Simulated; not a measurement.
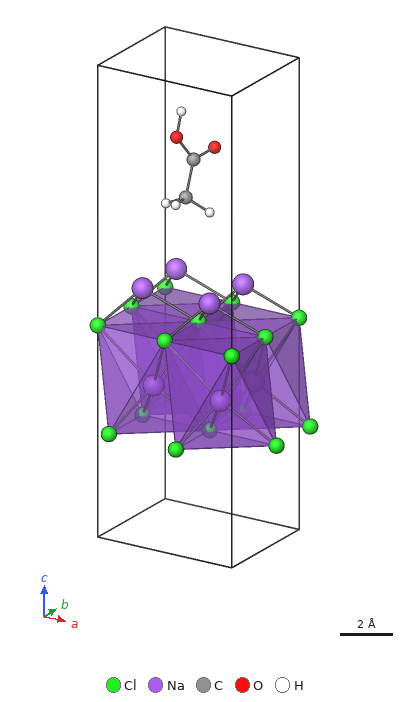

The structure as given in the input (polyhedral view of the cell of the calculation, with the vacuum cut short, seen slightly off an axis; polyhedra are completed across the faces of the cell). An atom can appear more than once, as a periodic image.

**Geometry relaxation, with input and output: Na$_{4}$H$_{2}$CCl$_{4}$O (part 1 of 4)**

- system: Na$_{4}$H$_{2}$CCl$_{4}$O (slab, 24 atoms in the cell)
- method: DFT PBE+D3(BJ), scalar-relativistic, plane waves, PAW, no spin polarisation

The structure derives from an entry of the Crystallography Open Database. The input holds or restrains some coordinates. Forces given for the steps count only the free coordinates. It belongs to a series of runs on one base structure; here: 1 AcOH a cell, inverted, over a bridge Na-Na site.

The input:
```yaml
crystal:
  lattice:
    - [7.8849376907, 0.0, 0.0]
    - [-3.9424688454, 6.8285563474, 0.0]
    - [0.0, 0.0, 26.853818499]
  atoms:
    - { symbol: Cl, position: [0.1666666667, 0.3333333333, 0.2979092154] }
    - { symbol: Cl, position: [0.1666666667, 0.8333333333, 0.2979092154] }
    - { symbol: Cl, position: [0.6666666667, 0.3333333333, 0.2979092154] }
    - { symbol: Cl, position: [0.6666666667, 0.8333333333, 0.2979092154] }
    - { symbol: Na, position: [0.3333333333, 0.1666666667, 0.3578450553] }
    - { symbol: Na, position: [0.3333333333, 0.6666666667, 0.3578450553] }
    - { symbol: Na, position: [0.8333333333, 0.1666666667, 0.3578450553] }
    - { symbol: Na, position: [0.8333333333, 0.6666666667, 0.3578450553] }
    - { symbol: Cl, position: [0.5, 0.5, 0.4399152038] }
    - { symbol: Cl, position: [0.5, 0.0, 0.4399152038] }
    - { symbol: Cl, position: [0.0, 0.5, 0.4399152038] }
    - { symbol: Cl, position: [0.0, 0.0, 0.4399152038] }
    - { symbol: Na, position: [0.6666666667, 0.3333333333, 0.4831197391] }
    - { symbol: Na, position: [0.6666666667, 0.8333333333, 0.4831197391] }
    - { symbol: Na, position: [0.1666666667, 0.3333333333, 0.4831197391] }
    - { symbol: Na, position: [0.1666666667, 0.8333333333, 0.4831197391] }
    - { symbol: C, position: [0.2936810834, 0.7220490785, 0.5997251298] }
    - { symbol: C, position: [0.3204617811, 0.784391804, 0.652924268] }
    - { symbol: O, position: [0.2637201302, 0.6451105769, 0.6905427542] }
    - { symbol: O, position: [0.3886294115, 0.9622717479, 0.6637718873] }
    - { symbol: H, position: [0.4166666667, 0.8333333333, 0.5769611419] }
    - { symbol: H, position: [0.2899835075, 0.5799461919, 0.5962246966] }
    - { symbol: H, position: [0.1537381541, 0.7053124035, 0.5856824342] }
    - { symbol: H, position: [0.2788078182, 0.6849323066, 0.7268578875] }
basis:
  ecutwfc: 420
kpoints:
  mp_grid: { grid: [2, 2, 1] }
hamiltonian:
  xc: pbe
  dispersion: d3bj
scf:
  occupations: { method: gaussian, width: 0.05 }
output:
  forces: true
  eigenvalues: true
  write_density: true
  write_potential: true
  elf: true
  volumetric_format: npy
relax:
  adjacent_minimum: "off"
  f_tol: 0.04
  max_steps: 100
  constraints: [{ sites: [0, 1, 2, 3, 4, 5, 6, 7] }]
efield:
  axis: 3
  dipole_correction: true
  ramp_width: 0.04
```

Launched with:
```bash
dft run input.yaml --threads 4 --pin off --max-ram 10240MiB --backend cpu --events-out ev --progress --plain --runs-dir out
```

The program's output:
```
Engine: dft, aarch64-unknown-linux-gnu
Pseudopotentials: kind: paw
Pseudopotential: Cl, paw, valence charge 7, recommended cutoff 420 eV (normal), Cl.paw
Pseudopotential: Na, paw, valence charge 9, recommended cutoff 420 eV (normal), Na.paw
Pseudopotential: C, paw, valence charge 4, recommended cutoff 420 eV (normal), C.paw
Pseudopotential: O, paw, valence charge 6, recommended cutoff 420 eV (normal), O.paw
Pseudopotential: H, paw, valence charge 1, recommended cutoff 420 eV (normal), H.paw
Functional definition: PBE
  parameter kappa = 0.804
  parameter beta = 0.06672455060314922
  exchange = pbe_x(kappa = kappa, mu = beta*pi^2/3)
  correlation = pbe_c(beta = beta)
Crystal: 24 atoms, lattice volume = 1445.883 Å³
Basis set: ecut = 420 eV, 28223 PW (Γ), exchange–correlation on 108×108×360 points (8 copies of the dense FFT grid, shifted against one another)
Bands: 100, of which v1, the nominal top of the filled ones, is band 76 counted from 1 (75 counted from 0)
Symmetry: 1 space group operations
Space group: P1 (ITA 1), of the structure as read, at distance tolerance 1.1e-4 Å
k-points: 4
Non-local potential: Cl, projectors of the file, l = 0: 2, l = 1: 2, l = 2: 2
Non-local potential: Na, projectors of the file, l = 0: 3, l = 1: 2, l = 2: 1
Non-local potential: C, projectors of the file, l = 0: 2, l = 1: 2, l = 2: 1
Non-local potential: O, projectors of the file, l = 0: 2, l = 1: 2, l = 2: 1
Non-local potential: H, projectors of the file, l = 0: 2, l = 1: 1
PAW form: soft (Blöchl's): semilocal exchange-correlation on the pseudo side does not see the compensation charge
PAW one-centre angular grid: Cl, 110 points (default); XC on 64 Gauss nodes
PAW one-centre angular grid: Na, 110 points (default); XC on 64 Gauss nodes
PAW one-centre angular grid: C, 110 points (default); XC on 64 Gauss nodes
PAW one-centre angular grid: O, 110 points (default); XC on 64 Gauss nodes
PAW one-centre angular grid: H, 110 points (default); XC on 64 Gauss nodes
Initial density: superposition of atomic densities (neutral atoms: chi_scale 0, normalization atom), corrected by the library's trained network
Initial wavefunctions: pseudopotential atomic-orbital guess
Functional: x = pbe(κ = 0.804, μ = 0.2195149727645171), c = pbe(β = 0.06672455060314922)
SCF iter   1: F=—  HF=-22250.271055 eV  |F-HF|=—  |Δ(HF+E_count)|=         —  Δρ=5.05e-3  dr2=5.57e0  ethr=1.77e-3  p=1.382 e·Å  D=1.73e-1 V/Å  ΔV_dip=-4.65 eV  dr2_dipole=2.28e0  V_vac-E_F(+/−)=3.37/8.01 eV  ⟨swp⟩=8.5  Hψ=2011  notcnv=0  defer=38
efield: sawtooth ramp at fractional position 0.9924 (placed from the atoms, in the widest stretch of the axis that holds none; the zero of the levels goes with the place), width 0.0400; the density the first Hamiltonian is built on has a dipole p = 1.382 e·Å; the dipole correction subtracts the counter field D = 1.73e-1 V/Å, which shifts the + side's vacuum level by -4.65 eV against the − side's; the planar-averaged density in the ramp window peaks in size at 1.0e-5 e/Å³
preconditioner: auto → Resta (q_TF=auto, 1.874 Å⁻¹)  ε∞=1.9  [insulator: Δε(μ)=0.394 eV  Ē_g=8.817 eV  σ=0.050 eV  W_gap=1.00  n_scr=166 (ndim 8)  ℏωp=8.4 eV  f_vac=0.627  D(μ)=0.00/eV (n_scr^D=0)  ε∞_Penn≈1.9  vacuum switching on, ρ_ref=5.6e-3 e/Å³]
SCF iter   2: F=—  HF=-22281.851890 eV  |F-HF|=—  |Δ(HF+E_count)|=    3.16e1  Δρ=7.86e-2  dr2=2.00e3  ethr=1.77e-3  p=3.153 e·Å  D=3.95e-1 V/Å  ΔV_dip=-10.60 eV  dr2_dipole=1.39e3  V_vac-E_F(+/−)=-1.13/9.46 eV  ⟨swp⟩=3.5  Hψ=646  notcnv=0  defer=68  recentre
preconditioner: auto → LDOS  [insulator: Δε(μ)=0.060 eV  Ē_g=7.268 eV  σ=0.050 eV  W_gap=0.51  n_scr=166 (ndim 8)  ℏωp=8.3 eV  f_vac=0.638  D(μ)=26.98/eV (n_scr^D=134)  ε∞_Penn≈2.3  β→1.0]
SCF iter   3: F=—  HF=-22250.191934 eV  |F-HF|=—  |Δ(HF+E_count)|=    3.17e1  Δρ=4.60e-3  dr2=5.23e0  ethr=1.77e-3  p=1.404 e·Å  D=1.76e-1 V/Å  ΔV_dip=-4.72 eV  dr2_dipole=2.18e0  V_vac-E_F(+/−)=3.33/8.05 eV  ⟨swp⟩=3.0  Hψ=608  notcnv=0  defer=58
SCF iter   4: F=—  HF=-22250.075863 eV  |F-HF|=—  |Δ(HF+E_count)|=   1.16e-1  Δρ=4.63e-3  dr2=4.84e0  ethr=1.77e-3  p=1.363 e·Å  D=1.71e-1 V/Å  ΔV_dip=-4.58 eV  dr2_dipole=2.14e0  V_vac-E_F(+/−)=3.56/8.14 eV  ⟨swp⟩=1.0  Hψ=460  notcnv=0  defer=64
SCF iter   5: F=—  HF=-22249.893203 eV  |F-HF|=—  |Δ(HF+E_count)|=   1.83e-1  Δρ=2.09e-3  dr2=7.85e-1  ethr=1.77e-3  p=1.430 e·Å  D=1.79e-1 V/Å  ΔV_dip=-4.81 eV  dr2_dipole=4.38e-1  V_vac-E_F(+/−)=3.43/8.24 eV  ⟨swp⟩=1.0  Hψ=431  notcnv=0  defer=66
SCF iter   6: F=—  HF=-22249.797793 eV  |F-HF|=—  |Δ(HF+E_count)|=   9.54e-2  Δρ=1.26e-3  dr2=5.23e-1  ethr=5.16e-4  p=1.491 e·Å  D=1.87e-1 V/Å  ΔV_dip=-5.01 eV  dr2_dipole=3.51e-1  V_vac-E_F(+/−)=3.26/8.28 eV  ⟨swp⟩=2.0  Hψ=425  notcnv=0  defer=68
SCF iter   7: F=—  HF=-22249.758668 eV  |F-HF|=—  |Δ(HF+E_count)|=   3.91e-2  Δρ=9.02e-4  dr2=1.33e-1  ethr=3.44e-4  p=1.493 e·Å  D=1.87e-1 V/Å  ΔV_dip=-5.02 eV  dr2_dipole=1.13e-1  V_vac-E_F(+/−)=3.31/8.33 eV  ⟨swp⟩=1.8  Hψ=442  notcnv=0  defer=70
SCF iter   8: F=—  HF=-22249.763636 eV  |F-HF|=—  |Δ(HF+E_count)|=   4.97e-3  Δρ=1.93e-3  dr2=5.14e-1  ethr=8.74e-5  p=1.512 e·Å  D=1.89e-1 V/Å  ΔV_dip=-5.08 eV  dr2_dipole=3.41e-2  V_vac-E_F(+/−)=3.30/8.39 eV  ⟨swp⟩=2.0  Hψ=505  notcnv=0  defer=70
SCF iter   9: F=—  HF=-22249.763021 eV  |F-HF|=—  |Δ(HF+E_count)|=   6.15e-4  Δρ=1.29e-3  dr2=4.50e-1  ethr=8.74e-5  p=1.522 e·Å  D=1.91e-1 V/Å  ΔV_dip=-5.12 eV  dr2_dipole=3.09e-1  V_vac-E_F(+/−)=3.24/8.35 eV  ⟨swp⟩=2.0  Hψ=504  notcnv=0  defer=70
SCF iter  10: F=—  HF=-22249.779123 eV  |F-HF|=—  |Δ(HF+E_count)|=   1.61e-2  Δρ=1.38e-3  dr2=5.40e-1  ethr=8.74e-5  p=1.576 e·Å  D=1.97e-1 V/Å  ΔV_dip=-5.30 eV  dr2_dipole=3.16e-1  V_vac-E_F(+/−)=3.07/8.37 eV  ⟨swp⟩=2.5  Hψ=464  notcnv=0  defer=68
SCF iter  11: F=—  HF=-22249.838202 eV  |F-HF|=—  |Δ(HF+E_count)|=   5.91e-2  Δρ=1.80e-3  dr2=7.77e-1  ethr=8.74e-5  p=1.666 e·Å  D=2.09e-1 V/Å  ΔV_dip=-5.60 eV  dr2_dipole=3.31e-1  V_vac-E_F(+/−)=2.80/8.40 eV  ⟨swp⟩=2.0  Hψ=513  notcnv=0  defer=72
SCF iter  12: F=—  HF=-22249.822007 eV  |F-HF|=—  |Δ(HF+E_count)|=   1.62e-2  Δρ=1.81e-3  dr2=7.73e-1  ethr=8.74e-5  p=1.741 e·Å  D=2.18e-1 V/Å  ΔV_dip=-5.85 eV  dr2_dipole=2.95e-1  V_vac-E_F(+/−)=2.55/8.40 eV  ⟨swp⟩=2.0  Hψ=453  notcnv=0  defer=72
SCF iter  13: F=—  HF=-22249.803908 eV  |F-HF|=—  |Δ(HF+E_count)|=   1.81e-2  Δρ=1.81e-3  dr2=7.42e-1  ethr=8.74e-5  p=1.762 e·Å  D=2.21e-1 V/Å  ΔV_dip=-5.92 eV  dr2_dipole=2.80e-1  V_vac-E_F(+/−)=2.48/8.41 eV  ⟨swp⟩=1.0  Hψ=361  notcnv=0  defer=72
SCF iter  14: F=—  HF=-22249.782230 eV  |F-HF|=—  |Δ(HF+E_count)|=   2.17e-2  Δρ=1.74e-3  dr2=6.92e-1  ethr=8.74e-5  p=1.782 e·Å  D=2.23e-1 V/Å  ΔV_dip=-5.99 eV  dr2_dipole=2.63e-1  V_vac-E_F(+/−)=2.42/8.41 eV  ⟨swp⟩=1.0  Hψ=328  notcnv=0  defer=72
SCF iter  15: F=—  HF=-22249.776822 eV  |F-HF|=—  |Δ(HF+E_count)|=   5.41e-3  Δρ=1.72e-3  dr2=6.77e-1  ethr=8.74e-5  p=1.787 e·Å  D=2.24e-1 V/Å  ΔV_dip=-6.01 eV  dr2_dipole=2.57e-1  V_vac-E_F(+/−)=2.40/8.40 eV  ⟨swp⟩=1.0  Hψ=328  notcnv=0  defer=72
SCF iter  16: F=—  HF=-22249.799592 eV  |F-HF|=—  |Δ(HF+E_count)|=   2.28e-2  Δρ=1.79e-3  dr2=7.23e-1  ethr=8.74e-5  p=1.751 e·Å  D=2.19e-1 V/Å  ΔV_dip=-5.88 eV  dr2_dipole=2.80e-1  V_vac-E_F(+/−)=2.52/8.41 eV  ⟨swp⟩=1.2  Hψ=329  notcnv=0  defer=72
SCF iter  17: F=—  HF=-22249.782163 eV  |F-HF|=—  |Δ(HF+E_count)|=   1.74e-2  Δρ=1.74e-3  dr2=6.86e-1  ethr=8.74e-5  p=1.770 e·Å  D=2.22e-1 V/Å  ΔV_dip=-5.95 eV  dr2_dipole=2.66e-1  V_vac-E_F(+/−)=2.46/8.40 eV  ⟨swp⟩=1.0  Hψ=427  notcnv=0  defer=72
SCF iter  18: F=—  HF=-22249.741007 eV  |F-HF|=—  |Δ(HF+E_count)|=   4.12e-2  Δρ=1.67e-3  dr2=5.95e-1  ethr=8.74e-5  p=1.819 e·Å  D=2.28e-1 V/Å  ΔV_dip=-6.11 eV  dr2_dipole=2.29e-1  V_vac-E_F(+/−)=2.28/8.39 eV  ⟨swp⟩=2.2  Hψ=392  notcnv=0  defer=68
SCF iter  19: F=—  HF=-22249.773934 eV  |F-HF|=—  |Δ(HF+E_count)|=   3.29e-2  Δρ=4.11e-3  dr2=3.44e0  ethr=8.74e-5  p=1.903 e·Å  D=2.38e-1 V/Å  ΔV_dip=-6.40 eV  dr2_dipole=1.48e0  V_vac-E_F(+/−)=2.11/8.51 eV  ⟨swp⟩=2.2  Hψ=459  notcnv=0  defer=68  recentre
SCF iter  20: F=—  HF=-22249.716707 eV  |F-HF|=—  |Δ(HF+E_count)|=   5.72e-2  Δρ=6.51e-4  dr2=5.56e-2  ethr=8.74e-5  p=1.866 e·Å  D=2.34e-1 V/Å  ΔV_dip=-6.27 eV  dr2_dipole=2.41e-2  V_vac-E_F(+/−)=2.16/8.43 eV  ⟨swp⟩=2.0  Hψ=414  notcnv=0  defer=68
SCF iter  21: F=—  HF=-22249.716982 eV  |F-HF|=—  |Δ(HF+E_count)|=   2.75e-4  Δρ=4.84e-4  dr2=2.78e-2  ethr=3.66e-5  p=1.871 e·Å  D=2.34e-1 V/Å  ΔV_dip=-6.29 eV  dr2_dipole=1.22e-2  V_vac-E_F(+/−)=2.14/8.42 eV  ⟨swp⟩=1.0  Hψ=431  notcnv=0  defer=68
SCF iter  22: F=—  HF=-22249.717363 eV  |F-HF|=—  |Δ(HF+E_count)|=   3.81e-4  Δρ=5.51e-4  dr2=4.55e-2  ethr=1.83e-5  p=1.880 e·Å  D=2.35e-1 V/Å  ΔV_dip=-6.32 eV  dr2_dipole=2.19e-2  V_vac-E_F(+/−)=2.10/8.42 eV  ⟨swp⟩=2.2  Hψ=363  notcnv=0  defer=68
SCF iter  23: F=—  HF=-22249.718555 eV  |F-HF|=—  |Δ(HF+E_count)|=   1.19e-3  Δρ=7.96e-4  dr2=1.47e-1  ethr=1.83e-5  p=1.861 e·Å  D=2.33e-1 V/Å  ΔV_dip=-6.25 eV  dr2_dipole=5.30e-2  V_vac-E_F(+/−)=2.15/8.40 eV  ⟨swp⟩=1.0  Hψ=364  notcnv=0  defer=68  recentre
SCF iter  24: F=—  HF=-22249.727558 eV  |F-HF|=—  |Δ(HF+E_count)|=   9.00e-3  Δρ=1.52e-3  dr2=5.22e-1  ethr=1.83e-5  p=1.891 e·Å  D=2.37e-1 V/Å  ΔV_dip=-6.36 eV  dr2_dipole=2.26e-1  V_vac-E_F(+/−)=2.10/8.46 eV  ⟨swp⟩=1.5  Hψ=380  notcnv=0  defer=68
SCF iter  25: F=—  HF=-22249.718777 eV  |F-HF|=—  |Δ(HF+E_count)|=   8.78e-3  Δρ=8.10e-4  dr2=1.57e-1  ethr=1.83e-5  p=1.848 e·Å  D=2.31e-1 V/Å  ΔV_dip=-6.21 eV  dr2_dipole=6.11e-2  V_vac-E_F(+/−)=2.19/8.40 eV  ⟨swp⟩=1.0  Hψ=460  notcnv=0  defer=68
SCF iter  26: F=—  HF=-22249.716111 eV  |F-HF|=—  |Δ(HF+E_count)|=   2.67e-3  Δρ=2.40e-4  dr2=1.37e-2  ethr=1.83e-5  p=1.852 e·Å  D=2.32e-1 V/Å  ΔV_dip=-6.22 eV  dr2_dipole=5.44e-3  V_vac-E_F(+/−)=2.18/8.41 eV  ⟨swp⟩=1.0  Hψ=332  notcnv=0  defer=68
SCF iter  27: F=—  HF=-22249.715922 eV  |F-HF|=—  |Δ(HF+E_count)|=   1.89e-4  Δρ=2.50e-5  dr2=5.67e-5  ethr=9.03e-6  p=1.853 e·Å  D=2.32e-1 V/Å  ΔV_dip=-6.23 eV  dr2_dipole=9.39e-6  V_vac-E_F(+/−)=2.18/8.41 eV  ⟨swp⟩=1.0  Hψ=346  notcnv=0  defer=68
SCF iter  28: F=-22249.715913 eV  HF=-22249.715928 eV  |F-HF|=1.56e-5  |Δ(HF+E_count)|=   6.64e-6  Δρ=1.73e-5  dr2=2.54e-5  ethr=2.63e-8  p=1.854 e·Å  D=2.32e-1 V/Å  ΔV_dip=-6.23 eV  dr2_dipole=7.11e-6  V_vac-E_F(+/−)=2.18/8.41 eV  ⟨swp⟩=30.0  Hψ=4243  notcnv=0
SCF 1 converged in 28 iterations: F = -22249.715913 eV  dr2 = 2.54e-5
  greatest PAW one-centre occupation: 0.999 electrons in one spin orbital (limit 2), on the Na atom at site 13 (counted from 0), in its partial waves of l = 0
relax step   1: F+E_penalty+E_count = -22249.71591275 eV  Δ(F+E_penalty+E_count) = +0.000e0 eV  max|allowed force component| = 3.604e0 eV/Å  Δτ_max = 0.0000 Å  (28 SCF iters, dr2 threshold 4.00e-5 eV, accepted)
Initial density: handed on by an earlier stage of this run
Initial wavefunctions: those handed on with the density
iter 1 solved again at ethr=9.22e-5 eV; its pass at ethr=3.10e-3 eV (dr2=1.40e-1 eV) is discarded
```

Timing: the PBE+D3(BJ) relaxation behind this (24 atoms in its input) needed 15 min on 4 threads of Arm Neoverse V1, with a peak memory of 2.9 GiB. The host was shared, and the program was a development build.
